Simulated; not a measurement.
Consider LiBH4 (P6_3mc).

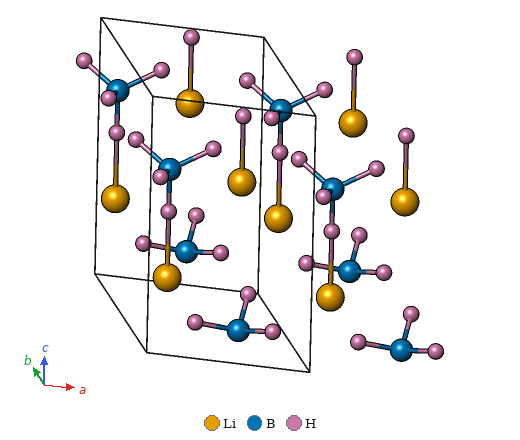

The structure (lithium orange, boron blue, hydrogen pink). 2×2×1 cells are drawn.

The structure is hexagonal, space group P6_3mc (No. 186). Conventional cell: a = 4.203 Å, b = 4.203 Å, c = 7.420 Å, α = 90.00°, β = 90.00°, γ = 120.00°. Li has 7 H at 1.91 to 2.11 Å and 3 B at 2.50 Å nearest. B has 4 H at 1.22 Å and 3 Li at 2.50 Å nearest. Nearest to H lie 1 B at 1.22 Å and 1 Li at 1.91 Å. H has 1 B at 1.22 Å nearest. Farther neighbours are not listed.

```xyz
12
Lattice="4.2028 0.0000 0.0000 -2.1014 3.6397 0.0000 0.0000 0.0000 7.4201" Properties=species:S:1:pos:R:3 pbc="T T T"
Li    0.0000    2.4265    0.8456
Li    2.1014    1.2132    4.5556
B     0.0000    2.4265    3.9742
B     2.1014    1.2132    0.2641
H     0.0000    2.4265    2.7549
H     2.1014    1.2132    6.4650
H     0.0000    1.2751    4.3881
H     0.9971    3.0022    4.3881
H    -0.9971    3.0022    4.3881
H     2.1014    2.3646    0.6781
H     1.1042    0.6375    0.6781
H     3.0985    0.6375    0.6781
```

The cell and positions are those that the Materials Project relaxed with its own functionals (PBE, PBE+U or r2SCAN), kept fixed. PAW set soft_2, made with PBE.

Gaps computed with an electronic-structure code without a self-energy: PBE 6.80 eV, r2SCAN 7.23 eV and PBE0 8.80 eV.

Q: Estimate the G0W0@PBE gap with 6×6×2 mesh, 473 empty bands, screening to 150 eV, default PAW files.

About 9.71 eV: on its mesh the run moves the gap from 6.83 eV by +2.91 eV, and the mesh misses the edges by 0.03 eV. Among the scalar-relativistic levels given, PBE0 is nearest (−0.91 eV). Bands and cutoff are finite, so the gap is not at the basis limit. The miss can reach some tenths of an eV and take either sign; the mesh is an error of its own. The 6×6×2 mesh is coarse for this cell (its supercell is 15 Å along the shortest edge). The RPA ε∞ on it, from the PBE start, is 2.13 and 2.27; such meshes misread the long-range screening, most where the gap is narrow.

Measured cost of this study's runs, whether or not they are used above (LiBH4, 12 atoms), all on 1 × NVIDIA H100 80GB HBM3 (shared by up to 3 runs) with 3 threads of AMD EPYC 7R13 (Zen 3), shared host:

| run | level | k-mesh | cutoff | empty bands | screening cutoff | frequencies | wall time |
| --- | --- | --- | --- | --- | --- | --- | --- |
| SCF and bands | PBE | 6×6×4 | 420 eV | – | – | – | 10 s |
| G0W0 | PBE | 6×6×2 | 420 eV | 473 | 150 eV | contour deformation | 22 s |
| SCF and bands | r2SCAN | 6×6×4 | 500 eV | – | – | – | 5.3 s |
| SCF and bands | PBE0 | 6×6×2 | 420 eV | – | – | – | 18 s |

[Paths, hosts, dates, memory and timing lines, banners, echoed tables and standing remarks are left out of the program output.]

[Logs are printed without paths, hosts, clocks, repeated set-up lines and the standing remarks that a program may print on its own settings, such as how far it seeks lower states.]

[Runs of the session that timed out or met a known fault of the program may be left out.]

[Cells called generated may have been cut or substituted from an entry of the Crystallography Open Database or the Materials Project.]

[Hosts, paths, dates, database ids (printed as entryN), source tags and the programs' standing remarks are cut or masked in the printed files.]
